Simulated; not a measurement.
**GdSi2Ag2: parallel and opposed starts**

A self-consistent run ends on one state, which hangs on the start. Several orders of GdSi2Ag2 are therefore started and their energies compared.

Method: PBEsol with U = 6 eV on Gd f; plane-wave spin-polarised DFT, collinear, default PAW files, self-consistent single point.

The database entry behind the starting cell has ideal inner coordinates that were not refined, so it need not match the best structure at ambient conditions.

## (1) Starting point

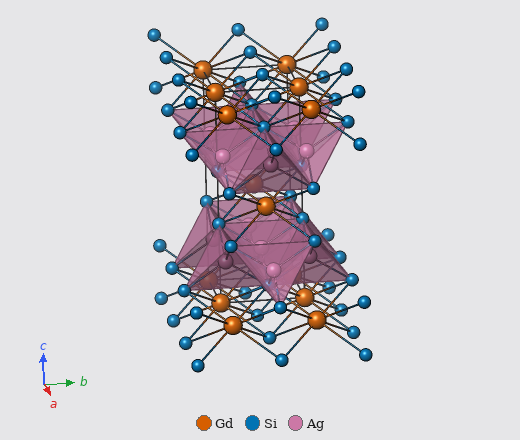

The starting structure, seen slightly off an axis (gadolinium orange, silicon blue, silver pink). 2×1×1 cells are drawn. This picture shows the conventional cell, with its axes. Some periodic images of atoms are drawn too.

## (2) Run 1 (ferro +)

The first start has every moment pointing the same way.

input.yaml reads:

```yaml
crystal:
  lattice:
    - [-2.0755, 2.0755, 5.3545]
    - [2.0755, -2.0755, 5.3545]
    - [2.0755, 2.0755, -5.3545]
  atoms:
    - { symbol: Gd, position: [0.0, 0.0, 0.0], spin: 7.0 }
    - { symbol: Si, position: [0.375, 0.375, 0.0] }
    - { symbol: Si, position: [0.625, 0.625, 0.0] }
    - { symbol: Ag, position: [0.75, 0.25, 0.5] }
    - { symbol: Ag, position: [0.25, 0.75, 0.5] }
magnetization:
  spin_polarized: true
kpoints:
  mp_grid: { grid: [14, 14, 14] }
hamiltonian:
  xc: pbesol
  hubbard:
    sites: [{ species: Gd, l: f, u_eff: 6.0 }]
    projectors: ortho-atomic
scf:
  occupations: { method: fermi_dirac, width: 0.1 }
  lower_state_search: "off"
checkpoint:
  write: ground.run
  compress: false
  write_wavefunctions: false
  write_every: 100000
```

Command:

```sh
$ dft run input.yaml --threads 4 --pin off --max-ram 8192MiB --backend cpu --events-out ev --progress --plain --runs-dir out
```

Numbers of over 12 decimals in the logs are rounded to 6 here.

The log of the run:

```text
basis.fft_grid_basis auto: the FFT boxes are laid along the combinations [[1, 0, 1], [0, 1, 1], [0, 0, 1]] of the cell's own vectors, 4.151, 4.151 and 6.106 Å long. The dense box has 30×30×45 points. Along the cell's own vectors, as sized, it would have 45×45×45, 2.25 times as many. Of the 16 symmetry operations that the crystal satisfies within crystal.symmetry.tolerance (time reversal apart; of a slab, those that k [...]
Engine: dft, aarch64-unknown-linux-gnu
Pseudopotentials: kind: paw
Pseudopotential: Gd, paw, valence charge 18, recommended cutoff 420 eV (normal), Gd.paw
Pseudopotential: Si, paw, valence charge 4, recommended cutoff 420 eV (normal), Si.paw
Pseudopotential: Ag, paw, valence charge 19, recommended cutoff 420 eV (normal), Ag.paw
Functional definition: PBEsol
  exchange = pbesol_x
  correlation = pbesol_c
Crystal: 5 atoms, lattice volume = 92.262 Å³
Basis set: ecut = 420 eV, 1765 PW (Γ), FFT grids on a1+a3, a2+a3, a3
Bands: 43, of which v1, the nominal top of the filled ones, is band 32 counted from 1 (31 counted from 0)
Symmetry: 16 space group operations
Space group: I4/mmm (ITA 139), of the structure as read, at distance tolerance 4.5e-5 Å
Magnetic group: BNS 139.531 (UNI 1191), of the structure as read, at distance tolerance 4.5e-5 Å
k-points: 244 of 2744
Non-local potential: Gd, projectors of the file, l = 0: 3, l = 1: 2, l = 2: 2, l = 3: 3
Non-local potential: Si, projectors of the file, l = 0: 2, l = 1: 2, l = 2: 2
Non-local potential: Ag, projectors of the file, l = 0: 3, l = 1: 2, l = 2: 2, l = 3: 1
PAW form: soft (Blöchl's): semilocal exchange-correlation on the pseudo side does not see the compensation charge
PAW frozen core: Gd, regenerated for the run's functional, and the local potential with it (the file was generated under x = pbe(κ = 0.804, μ = 0.219515), c = pbe(β = 0.066725))
PAW frozen core: Si, regenerated for the run's functional, and the local potential with it (the file was generated under x = pbe(κ = 0.804, μ = 0.219515), c = pbe(β = 0.066725))
PAW frozen core: Ag, regenerated for the run's functional, and the local potential with it (the file was generated under x = pbe(κ = 0.804, μ = 0.219515), c = pbe(β = 0.066725))
PAW one-centre angular grid: Gd, 590 points (default); XC on 64 Gauss nodes
PAW one-centre angular grid: Si, 110 points (default); XC on 64 Gauss nodes
PAW one-centre angular grid: Ag, 590 points (default); XC on 64 Gauss nodes
Initial density: superposition of atomic densities (chi_scale 0.1, normalization cell, long waves kept (reshape's long-wave potential 0.00 eV rms))
Starting moments: Σ|m| = 7 μB on 1 of 5 sites
Initial wavefunctions: pseudopotential atomic-orbital guess
Functional: x = pbesol(κ = 0.804, μ = 0.123457), c = pbesol(β = 0.046)
SCF iter   1: F=—  HF=-25522.028027 eV  |F-HF|=—  |Δ(HF+E_count)|=         —  Δρ=1.89e-1 (↑1.73e-1 ↓1.89e-1)  dr2=5.17e1  dr2_m=2.08e1  M=7.577 μB ∫|m|=7.910 μB  β_m=1.00  ethr=3.10e-3  ⟨swp⟩=6.2  Hψ=78563  notcnv=0
preconditioner: auto → Kerker (q_TF=auto, 2.567 Å⁻¹)  [metal: Δε(μ)=0.004 eV  Ē_g=9.143 eV  σ=0.100 eV  W_gap=0.01  n_scr=32 (ndim 8)  ℏωp=26.2 eV  f_vac=0.000  D(μ)=2.90/eV (n_scr^D=24)]
spin=Collinear: Kerker preconditioning applied to the charge; magnetization (m = ρ↑ − ρ↓) channel mixes plain (no charge-response kernel on spin).
SCF iter   2: F=—  HF=-25512.126736 eV  |F-HF|=—  |Δ(HF+E_count)|=    9.90e0  Δρ=3.76e-2 (↑2.81e-2 ↓3.76e-2)  dr2=7.19e0  dr2_m=1.73e-1  M=7.208 μB ∫|m|=7.560 μB  β_m=0.30  ethr=3.10e-3  ⟨swp⟩=3.0  Hψ=48546  notcnv=0  defer=183
SCF iter   3: F=—  HF=-25514.515476 eV  |F-HF|=—  |Δ(HF+E_count)|=    2.39e0  Δρ=1.95e-2 (↑1.42e-2 ↓1.95e-2)  dr2=1.47e0  dr2_m=9.40e-2  M=7.169 μB ∫|m|=7.475 μB  β_m=0.30  ethr=3.10e-3  ⟨swp⟩=2.6  Hψ=41079  notcnv=0  defer=232
SCF iter   4: F=—  HF=-25515.877437 eV  |F-HF|=—  |Δ(HF+E_count)|=    1.36e0  Δρ=1.20e-2 (↑1.18e-2 ↓1.20e-2)  dr2=2.33e-1  dr2_m=6.64e-2  M=7.145 μB ∫|m|=7.417 μB  β_m=0.30  ethr=2.30e-3  ⟨swp⟩=3.2  Hψ=33257  notcnv=0  defer=253
SCF iter   5: F=—  HF=-25516.551094 eV  |F-HF|=—  |Δ(HF+E_count)|=   6.74e-1  Δρ=8.42e-3 (↑8.42e-3 ↓6.56e-3)  dr2=4.47e-2  dr2_m=3.86e-2  M=7.135 μB ∫|m|=7.389 μB  β_m=0.30  ethr=3.64e-4  ⟨swp⟩=2.4  Hψ=43337  notcnv=0  defer=302
SCF iter   6: F=—  HF=-25516.865979 eV  |F-HF|=—  |Δ(HF+E_count)|=   3.15e-1  Δρ=5.30e-3 (↑5.30e-3 ↓4.82e-3)  dr2=2.44e-2  dr2_m=1.77e-2  M=7.134 μB ∫|m|=7.381 μB  β_m=0.30  ethr=6.99e-5  ⟨swp⟩=2.3  Hψ=37618  notcnv=0  defer=303
SCF iter   7: F=—  HF=-25517.026052 eV  |F-HF|=—  |Δ(HF+E_count)|=   1.60e-1  Δρ=3.52e-3 (↑3.43e-3 ↓3.52e-3)  dr2=1.48e-2  dr2_m=7.98e-3  M=7.131 μB ∫|m|=7.370 μB  β_m=0.30  ethr=3.81e-5  ⟨swp⟩=2.5  Hψ=38875  notcnv=0  defer=299
Mixer restart at iter 7: flushing history
spin-set hold released at iteration 7 (site moments contracting): the magnetisation degrees of freedom join the quasi-Newton model from the next iteration; the mixer history was flushed
SCF iter   8: F=—  HF=-25517.104272 eV  |F-HF|=—  |Δ(HF+E_count)|=   7.82e-2  Δρ=2.29e-3 (↑2.25e-3 ↓2.29e-3)  dr2=5.70e-3  dr2_m=3.58e-3  M=7.127 μB ∫|m|=7.359 μB  β_m=0.65  ethr=2.31e-5  ⟨swp⟩=2.0  Hψ=29354  notcnv=0  defer=299
SCF iter   9: F=—  HF=-25517.182663 eV  |F-HF|=—  |Δ(HF+E_count)|=   7.84e-2  Δρ=4.46e-4 (↑4.46e-4 ↓2.39e-4)  dr2=2.25e-4  dr2_m=7.40e-5  M=7.118 μB ∫|m|=7.329 μB  β_m=0.66  ethr=8.90e-6  ⟨swp⟩=2.0  Hψ=35595  notcnv=0  defer=299
SCF iter  10: F=—  HF=-25517.182665 eV  |F-HF|=—  |Δ(HF+E_count)|=   1.88e-6  Δρ=1.59e-4 (↑1.59e-4 ↓1.02e-4)  dr2=5.19e-5  dr2_m=7.92e-6  M=7.117 μB ∫|m|=7.327 μB  β_m=0.82  ethr=3.51e-7  ⟨swp⟩=2.2  Hψ=32722  notcnv=0  defer=299
SCF iter  11: F=—  HF=-25517.182674 eV  |F-HF|=—  |Δ(HF+E_count)|=   8.74e-6  Δρ=1.02e-4 (↑1.02e-4 ↓4.98e-5)  dr2=2.45e-5  dr2_m=2.22e-6  M=7.117 μB ∫|m|=7.325 μB  β_m=0.78  ethr=8.10e-8  ⟨swp⟩=2.0  Hψ=32352  notcnv=0  defer=309
SCF iter  12: F=—  HF=-25517.182668 eV  |F-HF|=—  |Δ(HF+E_count)|=   5.73e-6  Δρ=3.26e-5 (↑2.96e-5 ↓3.26e-5)  dr2=6.32e-6  dr2_m=4.58e-8  M=7.117 μB ∫|m|=7.324 μB  β_m=0.76  ethr=3.83e-8  ⟨swp⟩=2.0  Hψ=32051  notcnv=0  defer=309
SCF iter  13: F=—  HF=-25517.182667 eV  |F-HF|=—  |Δ(HF+E_count)|=   1.08e-6  Δρ=1.03e-5 (↑9.44e-6 ↓1.03e-5)  dr2=9.74e-7  dr2_m=1.46e-9  M=7.117 μB ∫|m|=7.324 μB  β_m=0.88  ethr=9.88e-9  ⟨swp⟩=2.1  Hψ=29657  notcnv=0  defer=309
iter 14 met the thresholds in force, and the SCF goes on: an eigenvalue changes by 0.76 meV, over its tolerance of 0.50 meV (output.eigenvalues, Limitations)
SCF iter  14: F=-25517.182667 eV  HF=-25517.182667 eV  |F-HF|=2.60e-8  |Δ(HF+E_count)|=   2.79e-7  Δρ=2.23e-6 (↑1.88e-6 ↓2.23e-6)  dr2=4.15e-8  dr2_m=3.18e-10  M=7.117 μB ∫|m|=7.324 μB  β_m=0.94  ethr=1.56e-10  ⟨swp⟩=1.1  Hψ=55321  notcnv=0
SCF iter  15: F=-25517.182667 eV  HF=-25517.182667 eV  |F-HF|=9.06e-10  |Δ(HF+E_count)|=   4.73e-9  Δρ=5.03e-7 (↑4.86e-7 ↓5.03e-7)  dr2=1.41e-9  dr2_m=5.61e-11  M=7.117 μB ∫|m|=7.324 μB  ethr=6.49e-11  ⟨swp⟩=1.0  Hψ=55297  notcnv=0
SCF 1 converged in 15 iterations: F = -25517.182667 eV  dr2 = 1.41e-9
  greatest PAW one-centre occupation: 1.001 electrons in one spin orbital (limit 2), on the Ag atom at site 4 (counted from 0), in its partial waves of l = 0
SCF converged after 15 iterations
an eigenvalue changed by more than its tolerance at an iteration that met the thresholds in force, so the SCF went on 1 time: the last check found none over its tolerance
Magnetization: 7.1170 μB (35.5585 up, 28.4415 down)
Absolute magnetization: 7.3249 μB (∫|ρ↑−ρ↓|, with the PAW one-centre terms)
Spin contamination: 0.0432 ħ² per cell (⟨S²⟩ above its minimum at these occupations)
Per-site moments (μB) at R_I (Å): [(7.110197, 1.330740), (-0.024814, 1.018768), (-0.024814, 1.018768), (-0.00994831, 1.018768), (-0.00994831, 1.018768)]
Free energy (F): -25517.182667 eV
Harris-Foulkes:  -25517.182667 eV  (|F-HF|=9.06e-10)
Internal energy: -25517.143240 eV  (E = F + TS)
E sigma→0 (E₀):  -25517.162954 eV
Entropy (-TS):   -0.039427 eV (-7.885 meV/atom)
Fermi energy:    14.432730 eV
--- Per-component energies (eV) ---
  E_band       = -586.877857
  E_kinetic    = 1541.397519
  E_local      = -8109.276044  (includes V_loc(G=0)·N_el)
  E_nonlocal   = 498.075974
  E_hartree    = 3623.788318
  E_xc         = -713.300783
  E_vxc        = -821.391002  (∫ρ·V_xc dr)
  E_hubbard    = 0.086649  (on-site DFT+U / exact-exchange correction)
  E_vhub       = -20.870842  (the Hubbard potential's part of the band-sum identity)
  E_paw        = -15006.800443  (= ΣΔE_a)
  E_vpaw       = -922.391780  (= ΣTr[D̂ρ^β])
  E_aug_tail   = 0.000599  (compensation charges beyond the density's cutoff)
  E_ewald      = -7352.484800
  E_core_change = 1.369770  (= ΣΔE_core)
  E_smearing   = -0.039427  (= −TS)
  E_closure    = 0.000000  (closes the sum)
  Σ components = -25517.182667   (vs F -25517.182667, Δ=0.00e0)
Occupation matrices written to <dir>
```

Wall time 61 s (4 threads of Arm Neoverse V1, shared host); peak memory 1.7 GiB.

Site moment by atom:

```tsv
atom	site moment (μB)
Gd1	7.11
Si2	-0.02
Si3	-0.02
Ag4	-0.01
Ag5	-0.01
```

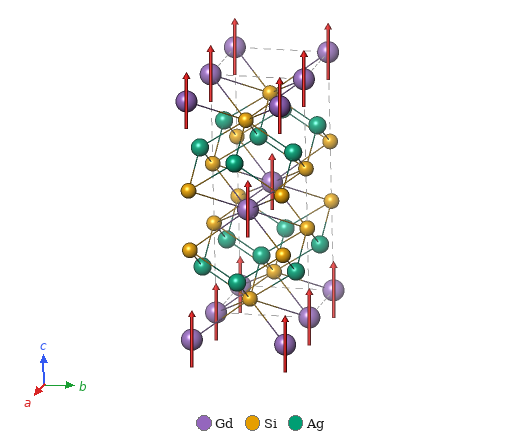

Site moment as arrows, the longest 7.11 μB. Up and down stand for the sign. Arrows give size and sign along the axis of quantisation, drawn up and down the page. 2×1×1 conventional cells are drawn. Some periodic images of atoms are drawn too.

The run ends ferromagnetic, with moments up to 7.11 μB.

## (3) Order 2, typed as antiferro q=(0,0,1/2) +−

Wavevectors q are in fractions of the reciprocal vectors of the first cell as typed.

Now an order with opposed moments, at the same cutoff and smearing.

This order needs a doubled cell of 10 atoms.

input.yaml, the sections that differ from step 2:

```yaml
crystal:
  lattice:
    - [-2.0755, 2.0755, 5.3545]
    - [2.0755, -2.0755, 5.3545]
    - [4.151, 4.151, -10.709]
  atoms:
    - { symbol: Gd, position: [0.0, 0.0, 0.0], spin: 7.0 }
    - { symbol: Gd, position: [0.0, 0.0, 0.5], spin: -7.0 }
    - { symbol: Si, position: [0.375, 0.375, 0.0] }
    - { symbol: Si, position: [0.375, 0.375, 0.5] }
    - { symbol: Si, position: [0.625, 0.625, 0.0] }
    - { symbol: Si, position: [0.625, 0.625, 0.5] }
    - { symbol: Ag, position: [0.75, 0.25, 0.25] }
    - { symbol: Ag, position: [0.75, 0.25, 0.75] }
    - { symbol: Ag, position: [0.25, 0.75, 0.25] }
    - { symbol: Ag, position: [0.25, 0.75, 0.75] }
kpoints:
  mp_grid: { grid: [14, 14, 7] }
# magnetization, hamiltonian, scf, checkpoint: as in step 2
```

The log of the run:

```text
[...]
Crystal: 10 atoms, lattice volume = 184.525 Å³
Basis set: ecut = 420 eV, 3575 PW (Γ), FFT grids on a1+a2+a3, a2, −a1+a2
Bands: 86, of which v1, the nominal top of the filled ones, is band 64 counted from 1 (63 counted from 0)
Symmetry: 8 space group operations
[...]
k-points: 228 of 1372
[...]
Starting moments: Σ|m| = 14 μB on 2 of 10 sites
Starting magnetic order: antiferromagnet; a translation exchanges its spin sublattices: spin-degenerate at every k-point
[...]
SCF iter   1: F=—  HF=-51044.240741 eV  |F-HF|=—  |Δ(HF+E_count)|=         —  Δρ=1.82e-1 (↑1.82e-1 ↓1.82e-1)  dr2=1.04e2  dr2_m=4.17e1  M=0.000 μB ∫|m|=15.835 μB  β_m=1.00  ethr=3.10e-3  ⟨swp⟩=5.9  Hψ=72711  notcnv=0  defer=83
[...]
SCF iter  15: F=-51034.366472 eV  HF=-51034.366472 eV  |F-HF|=2.36e-9  |Δ(HF+E_count)|=   1.62e-8  Δρ=4.86e-7 (↑4.86e-7 ↓4.86e-7)  dr2=3.56e-9  dr2_m=7.42e-11  M=0.000 μB ∫|m|=14.561 μB  ethr=7.81e-11  ⟨swp⟩=3.0  Hψ=34311  notcnv=0
SCF 1 converged in 15 iterations: F = -51034.366472 eV  dr2 = 3.56e-9
[...]
SCF converged after 15 iterations
Magnetization: 0.0000 μB (64.0000 up, 64.0000 down)
Absolute magnetization: 14.5668 μB (∫|ρ↑−ρ↓|, with the PAW one-centre terms)
[...]
Per-site moments (μB) at R_I (Å): [(7.114173, 1.330740), (-7.114173, 1.330740), (0.00308846, 1.018768), (-0.00308846, 1.018768), (0.00308846, 1.018768), (-0.00308846, 1.018768), (-2.0275881144838506e-16, 1.018768), (2.149798720885258e-16, 1.018768), (3.6592903924137494e-16, 1.018768), (-3.3949309897737274e-16, 1.018768)]
Free energy (F): -51034.366472 eV
[...]
Internal energy: -51034.287151 eV  (E = F + TS)
E sigma→0 (E₀):  -51034.326812 eV
Entropy (-TS):   -0.079321 eV (-7.932 meV/atom)
Fermi energy:    14.431526 eV
[...]
Occupation matrices written to <dir>
```

It took 1.7 min on 4 threads; peak memory 4.7 GiB; 6.6 min of CPU time.

Site moment by atom:

```tsv
atom	site moment (μB)
Gd1	7.11
Gd2	-7.11
Si3	0.00
Si4	0.00
Si5	0.00
Si6	0.00
Ag7	0.00
Ag8	0.00
Ag9	0.00
Ag10	0.00
```

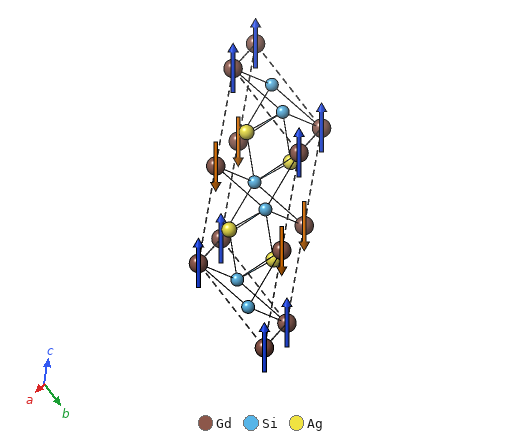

Site moment as arrows, the longest 7.11 μB. Up and down stand for the sign. Arrows give size and sign along the axis of quantisation, drawn up and down the page. The two directions have two colours. Bonds to atoms that aren't drawn are left out. Some periodic images of atoms are drawn too.

The run ends antiferromagnetic, with moments up to 7.11 μB, 0.114 meV an atom below the first run in free energy.

(Part 1 of 2 ends here.)

[Logs and program files are shortened in this print: banners, set-up blocks, solver, clock and traceback lines can be left out without a mark of their own.]

[Logs are printed without paths, hosts, clocks, repeated set-up lines and the standing remarks that a program may print on its own settings, such as how far it seeks lower states.]

[Hosts, paths, dates, database ids (printed as entryN), source tags and the programs' standing remarks are cut or masked in the printed files.]

[Where a cell is said to come from a database of computed structures, the database is the Materials Project.]
